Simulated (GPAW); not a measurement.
# Bands of MgTe along high-symmetry lines

MgTe in the cubic space group Fm3̄m, with a = 5.945 Å. The plot shows bands taken from an LDA calculation by GPAW (a plane-wave cutoff of 450 eV). Dots are the computed points. Zero is the top of the valence band.

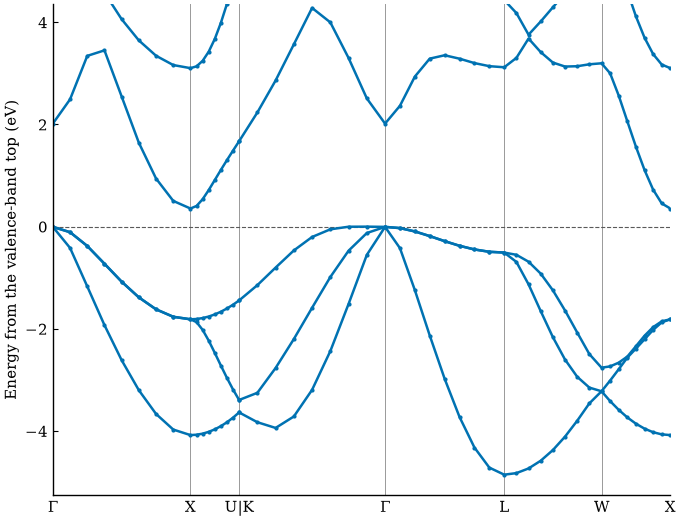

**Where on the path does the valence band peak?** Between Γ and K (about 13 % of the way from Γ).

**Where does the lowest empty state lie?** At X.

**Is the gap on this path direct, and how large is it?** Indirect, 0.35 eV; the smallest vertical gap is 2.02 eV.

No spin–orbit coupling is included, which for Te changes the bands noticeably. This is not the usual form of MgTe, which has the space group P6₃mc.

Measured cost of this study's runs, whether or not they are used above (GPAW, LDA, MgTe, 2 atoms, cutoff 450 eV), all on 4 MPI ranks of Arm Neoverse V1, shared host:

| run | k-mesh | wall time |
| --- | --- | --- |
| SCF | 8×8×8 | 6 s |
| bands | – | 7.9 s |

Each time is that of one step. Some steps read the files of earlier runs, which need not all be listed here.
